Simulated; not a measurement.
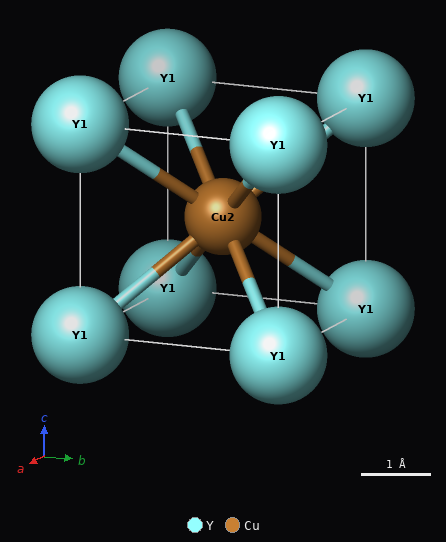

Fig. 1: The input geometry (ball-and-stick view of the cell of the calculation, seen slightly off an axis; atoms are numbered from 1 in the order of the input). Near neighbours in the crystal (not all of them lie inside the picture): Y has 8 Cu at 2.74 Å; Cu has 8 Y at 2.74 Å.

Run report: YCu, elastic-constant calculation

The run: elastic-constant calculation of YCu (2 atoms in the cell). Method and program: DFT, PBEsol, PAW with the program's default frozen-core files, scalar-relativistic; elastic constants from stresses of strained cells, no spin polarisation.

The structure derives from a Materials Project entry. It belongs to a series of runs on one base structure; here: at 30 GPa, PAW files. Figures and captions count atoms from 1; the log counts them from 0 in places.

Input file:
```yaml
crystal:
  lattice:
    - [3.16317553003, 0.0, 0.0]
    - [0.0, 3.16317553003, 0.0]
    - [0.0, 0.0, 3.16317553003]
  atoms:
    - { symbol: "Y", position: [0.0, 0.0, 0.0] }
    - { symbol: Cu, position: [0.5, 0.5, 0.5] }
kpoints:
  mp_grid: { grid: [14, 14, 14] }
scf:
  occupations: { method: fermi_dirac, width: 0.1 }
hamiltonian:
  xc: pbesol
  pseudopotentials: { kind: paw }
elastic:
  mode: relaxed_ion
  stencil: two_point
  amplitude: 0.005
```

Run on 1 thread of Intel Xeon (Granite Rapids), 64 GiB of memory available, shared host.

Run as:
```bash
dft run input.yaml --threads 1 --pin off --max-ram 2048MiB --backend cpu --events-out ev --progress --plain --runs-dir out
```

The program's output:
```
Engine: dft, x86_64-unknown-linux-gnu
Pseudopotentials: kind: paw
Pseudopotential: Y, paw, valence charge 11, recommended cutoff 420 eV (normal), Y.paw
Pseudopotential: Cu, paw, valence charge 19, recommended cutoff 420 eV (normal), Cu.paw
Functional definition: PBEsol
  exchange = pbesol_x
  correlation = pbesol_c
Crystal: 2 atoms, lattice volume = 31.650 Å³
Basis set: ecut = 420 eV, 619 PW (Γ), exchange–correlation on 48×48×48 points (8 copies of the dense FFT grid, shifted against one another)
Bands: 19, of which v1, the nominal top of the filled ones, is band 15 counted from 1 (14 counted from 0)
Symmetry: 48 space group operations
Space group: Pm-3m (ITA 221), of the structure as read, at distance tolerance 3.2e-5 Å
k-points: 120 of 2744
Non-local potential: Y, projectors of the file, l = 0: 3, l = 1: 2, l = 2: 2, l = 3: 1
Non-local potential: Cu, projectors of the file, l = 0: 3, l = 1: 2, l = 2: 3, l = 3: 1
PAW form: soft (Blöchl's): semilocal exchange-correlation on the pseudo side does not see the compensation charge
PAW frozen core: Y, regenerated for the run's functional, and the local potential with it (the file was generated under x = pbe(κ = 0.804, μ = 0.2195149727645171), c = pbe(β = 0.06672455060314922))
PAW frozen core: Cu, regenerated for the run's functional, and the local potential with it (the file was generated under x = pbe(κ = 0.804, μ = 0.2195149727645171), c = pbe(β = 0.06672455060314922))
PAW one-centre angular grid: Y, 590 points (default); XC on 64 Gauss nodes
PAW one-centre angular grid: Cu, 590 points (default); XC on 64 Gauss nodes
Initial density: superposition of atomic densities (neutral atoms: chi_scale 0, normalization atom), corrected by the library's trained network
Initial wavefunctions: pseudopotential atomic-orbital guess
Functional: x = pbesol(κ = 0.804, μ = 0.12345679012345678), c = pbesol(β = 0.046)
SCF iter   1: F=—  HF=-10383.668427 eV  |F-HF|=—  |Δ(HF+E_count)|=         —  Δρ=1.75e-2  dr2=6.16e-2  ethr=1.77e-3  ⟨swp⟩=4.9  Hψ=9169  notcnv=0
preconditioner: auto → none  [metal: Δε(μ)=0.056 eV  Ē_g=11.906 eV  σ=0.100 eV  W_gap=0.14  n_scr=6 (ndim 8)  ℏωp=29.5 eV  f_vac=0.000  D(μ)=1.26/eV (n_scr^D=6)  sad-step TF]
SCF iter   2: F=—  HF=-10383.660003 eV  |F-HF|=—  |Δ(HF+E_count)|=   8.42e-3  Δρ=3.85e-3  dr2=4.10e-3  ethr=2.05e-4  ⟨swp⟩=2.1  Hψ=4066  notcnv=0
SCF iter   3: F=—  HF=-10383.659127 eV  |F-HF|=—  |Δ(HF+E_count)|=   8.76e-4  Δρ=1.48e-3  dr2=5.16e-4  ethr=1.37e-5  ⟨swp⟩=1.0  Hψ=2280  notcnv=0
SCF iter   4: F=—  HF=-10383.659021 eV  |F-HF|=—  |Δ(HF+E_count)|=   1.06e-4  Δρ=1.13e-4  dr2=7.91e-7  ethr=1.72e-6  ⟨swp⟩=2.2  Hψ=2932  notcnv=0
SCF iter   5: F=—  HF=-10383.659016 eV  |F-HF|=—  |Δ(HF+E_count)|=   4.31e-6  Δρ=2.82e-5  dr2=5.63e-8  ethr=2.64e-9  ⟨swp⟩=2.0  Hψ=4113  notcnv=0
SCF iter   6: F=—  HF=-10383.659017 eV  |F-HF|=—  |Δ(HF+E_count)|=   3.33e-7  Δρ=4.68e-6  dr2=4.77e-9  ethr=1.88e-10  ⟨swp⟩=2.0  Hψ=4158  notcnv=0
SCF iter   7: F=—  HF=-10383.659017 eV  |F-HF|=—  |Δ(HF+E_count)|=   1.07e-9  Δρ=2.89e-7  dr2=2.97e-11  ethr=1.59e-11  ⟨swp⟩=2.0  Hψ=3559  notcnv=0
SCF iter   8: F=—  HF=-10383.659017 eV  |F-HF|=—  |Δ(HF+E_count)|=  5.46e-12  Δρ=1.70e-8  dr2=1.21e-13  ethr=9.91e-14 (applied; sched 1.00e-12)  ⟨swp⟩=2.5  Hψ=3839  notcnv=0
SCF iter   9: F=-10383.659017 eV  HF=-10383.659017 eV  |F-HF|=0.00e0  |Δ(HF+E_count)|=    0.00e0  Δρ=1.11e-9  dr2=1.70e-16  ethr=1.00e-12  ⟨swp⟩=4.0  Hψ=7448  notcnv=0
SCF 1 converged in 9 iterations: F = -10383.659017 eV  dr2 = 1.70e-16
  greatest PAW one-centre occupation: 1.000 electrons in one spin orbital (limit 2), on the Cu atom at site 1 (counted from 0), in its partial waves of l = 0
Crystal: 2 atoms, lattice volume = 31.491 Å³
Symmetry: 16 space group operations
k-points: 288 of 2744
Initial density: handed on by an earlier stage of this run
Initial wavefunctions: those handed on with the density
iter 1 solved again at ethr=5.72e-6 eV; its pass at ethr=3.10e-3 eV (dr2=1.71e-3 eV) is discarded
SCF iter   1: F=—  HF=-10383.629145 eV  |F-HF|=—  |Δ(HF+E_count)|=         —  Δρ=2.56e-3  dr2=1.76e-3  ethr=5.72e-6  ⟨swp⟩=2.5  Hψ=28182  notcnv=0
preconditioner: auto → none  [metal: Δε(μ)=0.004 eV  Ē_g=11.985 eV  σ=0.100 eV  W_gap=0.01  n_scr=6 (ndim 8)  ℏωp=29.6 eV  f_vac=0.000  D(μ)=1.24/eV (n_scr^D=6)]
SCF iter   2: F=—  HF=-10383.628879 eV  |F-HF|=—  |Δ(HF+E_count)|=   2.66e-4  Δρ=3.41e-4  dr2=2.77e-5  ethr=5.72e-6  ⟨swp⟩=2.0  Hψ=6965  notcnv=0
SCF iter   3: F=—  HF=-10383.628854 eV  |F-HF|=—  |Δ(HF+E_count)|=   2.50e-5  Δρ=2.43e-4  dr2=1.73e-5  ethr=9.23e-8  ⟨swp⟩=2.0  Hψ=9830  notcnv=0
SCF iter   4: F=—  HF=-10383.628854 eV  |F-HF|=—  |Δ(HF+E_count)|=   2.82e-7  Δρ=4.03e-5  dr2=1.60e-7  ethr=5.78e-8  ⟨swp⟩=2.2  Hψ=6874  notcnv=0
SCF iter   5: F=—  HF=-10383.628853 eV  |F-HF|=—  |Δ(HF+E_count)|=   1.37e-6  Δρ=6.16e-6  dr2=1.30e-8  ethr=5.34e-10  ⟨swp⟩=2.0  Hψ=7544  notcnv=0
SCF iter   6: F=—  HF=-10383.628853 eV  |F-HF|=—  |Δ(HF+E_count)|=  5.46e-12  Δρ=9.13e-7  dr2=1.60e-10  ethr=4.32e-11  ⟨swp⟩=2.2  Hψ=8914  notcnv=0
SCF iter   7: F=—  HF=-10383.628853 eV  |F-HF|=—  |Δ(HF+E_count)|=  8.73e-11  Δρ=1.83e-7  dr2=5.69e-12  ethr=5.32e-13 (applied; sched 1.00e-12)  ⟨swp⟩=2.0  Hψ=8387  notcnv=0
SCF iter   8: F=-10383.628853 eV  HF=-10383.628853 eV  |F-HF|=1.82e-12  |Δ(HF+E_count)|=  1.82e-12  Δρ=2.28e-8  dr2=8.53e-14  ethr=1.00e-12  ⟨swp⟩=3.2  Hψ=22430  notcnv=0
SCF 2 converged in 8 iterations: F = -10383.628853 eV  dr2 = 8.53e-14
Crystal: 2 atoms, lattice volume = 31.808 Å³
iter 1 solved again at ethr=6.66e-10 eV; its pass at ethr=3.10e-3 eV (dr2=2.00e-7 eV) is discarded
SCF iter   1: F=—  HF=-10383.688118 eV  |F-HF|=—  |Δ(HF+E_count)|=         —  Δρ=2.28e-5  dr2=2.00e-7  ethr=6.66e-10  ⟨swp⟩=2.0  Hψ=28335  notcnv=0
preconditioner: auto → none  [metal: Δε(μ)=0.021 eV  Ē_g=11.960 eV  σ=0.100 eV  W_gap=0.05  n_scr=6 (ndim 8)  ℏωp=29.4 eV  f_vac=0.000  D(μ)=1.23/eV (n_scr^D=6)]
SCF iter   2: F=—  HF=-10383.688117 eV  |F-HF|=—  |Δ(HF+E_count)|=   9.86e-7  Δρ=6.32e-6  dr2=1.48e-8  ethr=6.66e-10  ⟨swp⟩=1.6  Hψ=6364  notcnv=0
SCF iter   3: F=—  HF=-10383.688117 eV  |F-HF|=—  |Δ(HF+E_count)|=   3.16e-9  Δρ=3.62e-6  dr2=2.94e-9  ethr=4.93e-11  ⟨swp⟩=2.1  Hψ=7686  notcnv=0
SCF iter   4: F=—  HF=-10383.688117 eV  |F-HF|=—  |Δ(HF+E_count)|=  5.98e-10  Δρ=6.99e-7  dr2=6.69e-11  ethr=9.81e-12  ⟨swp⟩=2.0  Hψ=8797  notcnv=0
SCF iter   5: F=—  HF=-10383.688117 eV  |F-HF|=—  |Δ(HF+E_count)|=  1.27e-11  Δρ=1.18e-7  dr2=2.68e-12  ethr=2.23e-13 (applied; sched 1.00e-12)  ⟨swp⟩=2.2  Hψ=8087  notcnv=0
SCF iter   6: F=-10383.688117 eV  HF=-10383.688117 eV  |F-HF|=0.00e0  |Δ(HF+E_count)|=    0.00e0  Δρ=8.88e-9  dr2=8.22e-15  ethr=1.00e-12  ⟨swp⟩=2.9  Hψ=20770  notcnv=0
SCF 3 converged in 6 iterations: F = -10383.688117 eV  dr2 = 8.22e-15
Symmetry: 8 space group operations
k-points: 456 of 2744
iter 1 solved again at ethr=5.17e-8 eV; its pass at ethr=3.10e-3 eV (dr2=1.55e-5 eV) is discarded
SCF iter   1: F=—  HF=-10383.658796 eV  |F-HF|=—  |Δ(HF+E_count)|=         —  Δρ=2.53e-4  dr2=6.41e-6  ethr=5.17e-8  ⟨swp⟩=3.3  Hψ=49528  notcnv=0
preconditioner: auto → none  [metal: Δε(μ)=0.017 eV  Ē_g=11.982 eV  σ=0.100 eV  W_gap=0.04  n_scr=6 (ndim 8)  ℏωp=29.5 eV  f_vac=0.000  D(μ)=1.24/eV (n_scr^D=6)]
SCF iter   2: F=—  HF=-10383.658792 eV  |F-HF|=—  |Δ(HF+E_count)|=   3.86e-6  Δρ=1.07e-4  dr2=1.14e-6  ethr=2.14e-8  ⟨swp⟩=1.2  Hψ=9039  notcnv=0
SCF iter   3: F=—  HF=-10383.658792 eV  |F-HF|=—  |Δ(HF+E_count)|=   6.47e-7  Δρ=5.78e-6  dr2=3.61e-9  ethr=3.79e-9  ⟨swp⟩=2.4  Hψ=13298  notcnv=0
SCF iter   4: F=—  HF=-10383.658793 eV  |F-HF|=—  |Δ(HF+E_count)|=   6.84e-9  Δρ=3.85e-6  dr2=2.49e-9  ethr=1.20e-11  ⟨swp⟩=2.0  Hψ=15558  notcnv=0
SCF iter   5: F=—  HF=-10383.658793 eV  |F-HF|=—  |Δ(HF+E_count)|=  6.26e-10  Δρ=5.54e-7  dr2=2.72e-11  ethr=8.31e-12  ⟨swp⟩=2.1  Hψ=12239  notcnv=0
SCF iter   6: F=—  HF=-10383.658793 eV  |F-HF|=—  |Δ(HF+E_count)|=  3.64e-12  Δρ=5.24e-8  dr2=2.97e-13  ethr=9.05e-14 (applied; sched 1.00e-12)  ⟨swp⟩=2.0  Hψ=14232  notcnv=0
SCF iter   7: F=-10383.658793 eV  HF=-10383.658793 eV  |F-HF|=0.00e0  |Δ(HF+E_count)|=  1.82e-12  Δρ=5.16e-9  dr2=1.04e-14  ethr=1.00e-12  ⟨swp⟩=4.0  Hψ=29478  notcnv=0
SCF 4 converged in 7 iterations: F = -10383.658793 eV  dr2 = 1.04e-14
iter 1 solved again at ethr=2.86e-11 eV; its pass at ethr=3.10e-3 eV (dr2=8.59e-9 eV) is discarded
SCF iter   1: F=—  HF=-10383.658794 eV  |F-HF|=—  |Δ(HF+E_count)|=         —  Δρ=5.32e-6  dr2=9.08e-9  ethr=2.86e-11  ⟨swp⟩=2.7  Hψ=47139  notcnv=0
SCF iter   2: F=—  HF=-10383.658793 eV  |F-HF|=—  |Δ(HF+E_count)|=   1.41e-6  Δρ=1.75e-6  dr2=6.91e-10  ethr=2.86e-11  ⟨swp⟩=2.2  Hψ=11349  notcnv=0
SCF iter   3: F=—  HF=-10383.658793 eV  |F-HF|=—  |Δ(HF+E_count)|=  1.02e-10  Δρ=7.56e-7  dr2=9.91e-11  ethr=2.30e-12  ⟨swp⟩=2.0  Hψ=11887  notcnv=0
SCF iter   4: F=—  HF=-10383.658793 eV  |F-HF|=—  |Δ(HF+E_count)|=  1.27e-11  Δρ=2.23e-7  dr2=6.57e-12  ethr=3.30e-13 (applied; sched 1.00e-12)  ⟨swp⟩=2.1  Hψ=15037  notcnv=0
SCF iter   5: F=—  HF=-10383.658793 eV  |F-HF|=—  |Δ(HF+E_count)|=  1.82e-12  Δρ=3.65e-8  dr2=2.15e-13  ethr=2.19e-14 (applied; sched 1.00e-12)  ⟨swp⟩=2.2  Hψ=11037  notcnv=0
SCF iter   6: F=-10383.658793 eV  HF=-10383.658793 eV  |F-HF|=0.00e0  |Δ(HF+E_count)|=  1.82e-12  Δρ=2.79e-9  dr2=1.11e-15  ethr=1.00e-12  ⟨swp⟩=4.0  Hψ=28701  notcnv=0
SCF 5 converged in 6 iterations: F = -10383.658793 eV  dr2 = 1.11e-15
SCF converged after 9 iterations
Free energy (F): -10383.659017 eV
Harris-Foulkes:  -10383.659017 eV  (|F-HF|=0.00e0)
Internal energy: -10383.617413 eV  (E = F + TS)
E sigma→0 (E₀):  -10383.638215 eV
Entropy (-TS):   -0.041604 eV (-20.802 meV/atom)
Fermi energy:    16.841662 eV
--- Per-component energies (eV) ---
  E_band       = -411.041532
  E_kinetic    = 616.787421
  E_local      = -5154.463322  (includes V_loc(G=0)·N_el)
  E_nonlocal   = 438.786190
  E_hartree    = 2252.554117
  E_xc         = -265.993664
  E_vxc        = -320.557179  (∫ρ·V_xc dr)
  E_paw        = -4395.866740  (= ΣΔE_a)
  E_vpaw       = -496.703127  (= ΣTr[D̂ρ^β])
  E_aug_tail   = 0.000252  (compensation charges beyond the density's cutoff)
  E_ewald      = -3875.776641
  E_core_change = 0.354975  (= ΣΔE_core)
  E_smearing   = -0.041604  (= −TS)
  E_closure    = 0.000000  (closes the sum)
  Σ components = -10383.659017   (vs F -10383.659017, Δ=0.00e0)
--- Forces (eV/Å), atoms counted from 1 ---
  atom   1  Y     -0.00000000     0.00000000     0.00000000
  atom   2  Cu     0.00000000     0.00000000     0.00000000
  max |Σ_I F_I| component: 5.46e-29 eV/Å
--- Stress (GPa, compression-positive) ---
       29.998793      -0.000000       0.000000
        0.000000      29.998793       0.000000
        0.000000       0.000000      29.998793
  P = ⅓ Tr σ = 29.9988 GPa (299.988 kbar)
--- Band table (eV; the first three rows and the last of 120) ---
  k-point 0: bands = ["-96.3785", "-53.8903", "-53.8903", "-53.8903", "-25.1441", "-4.8341", "-4.8341", "-4.8341", "9.4271", "11.9910", "11.9910", "13.2177", "13.2177", "13.2177", "17.2450", "17.2450", "22.9921", "22.9921", "22.9921"]
  k-point 1: bands = ["-96.3785", "-53.8905", "-53.8903", "-53.8903", "-25.1386", "-4.8945", "-4.8295", "-4.8295", "9.5444", "12.0189", "12.0421", "13.2153", "13.2153", "13.2237", "17.2277", "17.2803", "22.3245", "22.3245", "22.9877"]
  k-point 2: bands = ["-96.3785", "-53.8910", "-53.8902", "-53.8902", "-25.1232", "-5.0600", "-4.8167", "-4.8167", "9.8815", "12.0992", "12.1828", "13.2091", "13.2091", "13.2404", "17.1772", "17.3386", "21.3522", "21.3522", "22.9753"]
  k-point 119: bands = ["-96.3781", "-53.8935", "-53.8935", "-53.8935", "-24.8281", "-5.5861", "-5.5861", "-5.5861", "13.0381", "13.0381", "13.0381", "13.6721", "13.6721", "14.2052", "14.2052", "14.2052", "19.1359", "25.0523", "25.0523"]
--- Elastic constants: 2 strain directions × 2 members + reference (group order 48) ---
  dense FFT box of the reference and of every strained cell: 24×24×24
  strains applied: 11, 23; error gains: componentwise 1.00 (the most a stress slope's error grows in a printed constant), spectral 1.73 (1 for all six strains in a standard setting)
  C = ∂σ_k/∂η_j (tension-positive GPa; Voigt order 11 22 33 23 13 12):
       215.343    168.771    168.771     -0.000     -0.000     -0.000
       168.771    215.343    168.771     -0.000     -0.000     -0.000
       168.771    168.771    215.343     -0.000     -0.000     -0.000
         0.000      0.000      0.000     75.444     -0.000     -0.000
         0.000      0.000     -0.000      0.000     75.444      0.000
        -0.000      0.000     -0.000      0.000      0.000     75.444
  reference stress σ⁰ (GPa):    -29.999    -29.999    -29.999     -0.000     -0.000     -0.000
  C* (energy form; C + prestress term) asymmetry max|C*_kj − C*_jk| = 5.684e-14 GPa — a small one proves nothing (zero by symmetry where the batch's group is 432, −43m or m−3m); a large one is finite-difference/SCF noise where every solve meets its electron count
  moduli (Voigt/Reuss/Hill, GPa): K = 184.29/184.29/184.29   G = 54.58/39.79/47.19   E = 130.43   ν = 0.382
  mechanically stable: yes (min eigenvalue of sym C = 46.57 GPa)
  strain η (Voigt 11):  stress-route row diagonal C_11 = 215.34 GPa, energy-path curvature d²(F+E_count+ΔE)/dδ²/Ω₀ = 215.28 GPa
         δ    σ_11 (GPa)             F (eV)   n_scf  n_hpsi   n_pw
    -5.000e-3     -31.0828      -10383.6288525       8  103750    631   relax 0 steps, max|allowed force component| 5.05e-29 eV/Å
     5.000e-3     -28.9293      -10383.6881173       6   84671    639   relax 0 steps, max|allowed force component| 1.85e-29 eV/Å
  strain η (Voigt 23):  stress-route row diagonal C_44 = 75.44 GPa, energy-path curvature d²(F+E_count+ΔE)/dδ²/Ω₀ = 90.45 GPa
         δ    σ_23 (GPa)             F (eV)   n_scf  n_hpsi   n_pw
    -5.000e-3      -0.3772      -10383.6587925       7  150702    635   relax 0 steps, max|allowed force component| 1.22e-29 eV/Å
     5.000e-3       0.3772      -10383.6587925       6  132494    635   relax 0 steps, max|allowed force component| 2.52e-29 eV/Å
```

File elastic.tsv:
```
# convention: tension-positive GPa; Voigt order 11 22 33 23 13 12; engineering shear strains; stresses and constants hold the Pulay correction, whose part of sigma0, of c and of each member's stress the lines and columns named pulay_correction_..._gpa give (of
# sigma0_gpa = -2.9998792657e1 -2.9998792657e1 -2.9998792657e1 -4.6322223661e-17 -0.0000000000e0 -9.2644447322e-17
# pulay_correction_sigma0_gpa = -3.3053880310e-2 -3.3053880310e-2 -3.3053880310e-2 -0.0000000000e0 -0.0000000000e0 -0.0000000000e0
# c_energy_asymmetry_gpa = 5.6843418861e-14
# group_order = 48
# error_gain_componentwise = 1.0000000000e0	error_gain_spectral = 1.7320508076e0
# k_voigt_gpa = 1.8429478567e2	k_reuss_gpa = 1.8429478567e2	k_hill_gpa = 1.8429478567e2
# g_voigt_gpa = 5.4580971892e1	g_reuss_gpa = 3.9792094760e1	g_hill_gpa = 4.7186533326e1
# youngs_gpa = 1.3042807054e2	poisson = 3.8204760283e-1
# min_eigenvalue_gpa = 4.6571916617e1	stable = true
# k	c_k1_gpa	c_k2_gpa	c_k3_gpa	c_k4_gpa	c_k5_gpa	c_k6_gpa	c_energy_k1_gpa	c_energy_k2_gpa	c_energy_k3_gpa	c_energy_k4_gpa	c_energy_k5_gpa	c_energy_k6_gpa	pulay_correction_c_k1_gpa	pulay_correction_c_k2_gpa	pulay_correction_c_k3_gpa	pulay_correction_c_k4_gpa	pu
```

Summary:

```tsv
quantity	value
outcome	converged
space group (tolerance 0.01 Å)	Pm-3m (221)
electrons treated	30
free energy	−10383.6590 eV
Fermi energy	16.842 eV
pressure	30.00 GPa
largest force (length of the vector)	under 0.001 eV/Å
wall time	29 s
peak memory	0.57 GiB
```

Notes:

The cell is under a pressure of 30 GPa at this level, so it is not at its equilibrium volume.
